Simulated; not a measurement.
Mg3O3F (slab)

The calculation's input:

```
crystal:
  lattice:
    - [3.0085896314, 0.0, 0.0]
    - [0.0, 3.0085896314, 0.0]
    - [0.0, 0.0, 21.2799623077]
  atoms:
    - { symbol: Mg, position: [0.5, 0.5, 0.1879702578] }
    - { symbol: O, position: [0.0, 0.0, 0.1879702578] }
    - { symbol: Mg, position: [0.0, 0.0, 0.2881792351] }
    - { symbol: O, position: [0.5, 0.5, 0.2877217412] }
    - { symbol: Mg, position: [0.5, 0.5, 0.3867964645] }
    - { symbol: O, position: [0.0, 0.0, 0.3890966623] }
    - { symbol: F, position: [0.125, 0.125, 0.5624992251], spin: 1.0 }
basis:
  ecutwfc: 420
kpoints:
  mp_grid: { grid: [9, 9, 1] }
hamiltonian:
  xc: pbe
  pseudopotentials: { kind: paw, paw: { folder: soft_1 } }
scf:
  occupations: { method: gaussian, width: 0.05 }
output:
  forces: true
  eigenvalues: true
  populations: true
  write_density: true
  write_potential: true
  elf: true
  volumetric_format: npy
magnetization:
  spin_polarized: true
efield:
  axis: 3
  dipole_correction: true
  ramp_width: 0.04
```

Command:

```sh
dft run input.yaml --threads 1 --pin off --max-ram 3072MiB --backend cpu --events-out ev --progress --plain --runs-dir out
```

A point of a scan over the structure, not its minimum; not relaxed (largest force 0.8 eV/Å); PAW files of the earlier set (soft_1); spin-polarised.

Theory: DFT PBE, scalar-relativistic, plane waves, PAW.

Q: What can the converged valence pseudo-density, electron localisation function and spin density tell about the bonding?

A: Mg–O (2.11 Å): the density is about 0.33 e/Å³ at the midpoint; the ELF peaks at about 0.85 in the valence shell of O, 0.7 Å from its nucleus, and is about 0.35 at the midpoint.
The spin density sits on F: +0.9 μB in one cell of 7 atoms, with smaller moments on other sites: O (up to +0.08 μB): a single local moment. The cell of the calculation (7 atoms) carries 1.0 μB of net spin moment.

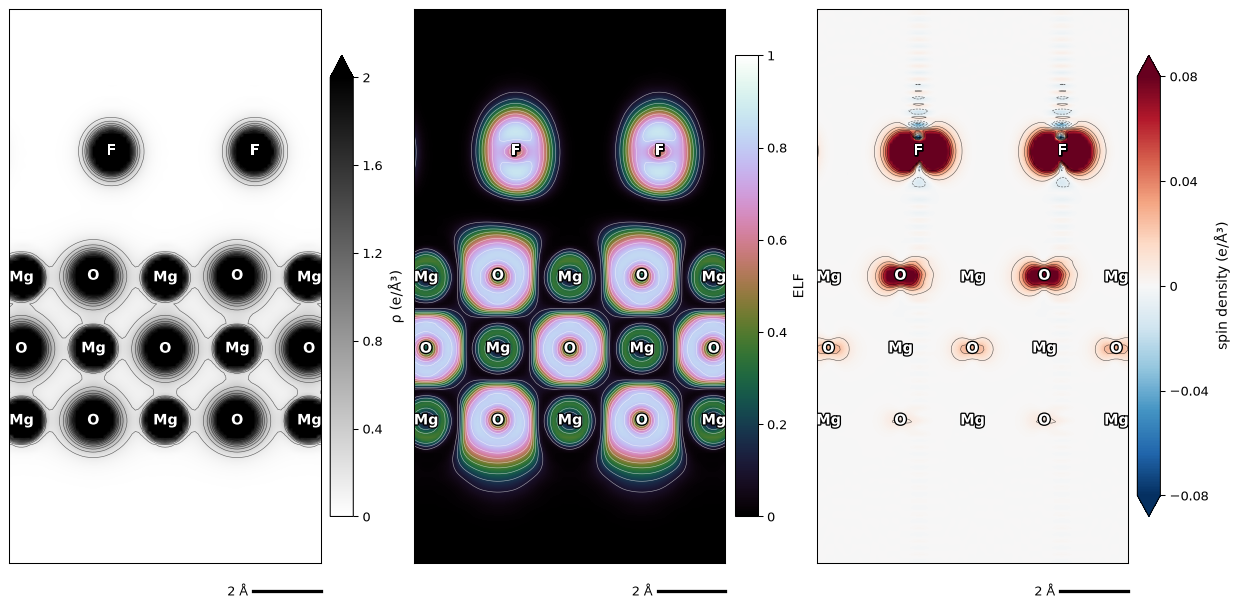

Computed valence pseudo-density, electron localisation function and spin density on the (11̄0) plane of the calculation cell, a cut from vacuum to vacuum, in this order. 

In a PAW calculation such maps are meaningful between the atoms, not at the nuclei.

The PBE single point behind this (7 atoms in its input) took 6.4 min of wall time on one thread of Arm Neoverse V2, with a peak memory of 0.86 GiB. The host was shared, so the time is rough. The program was a development build.
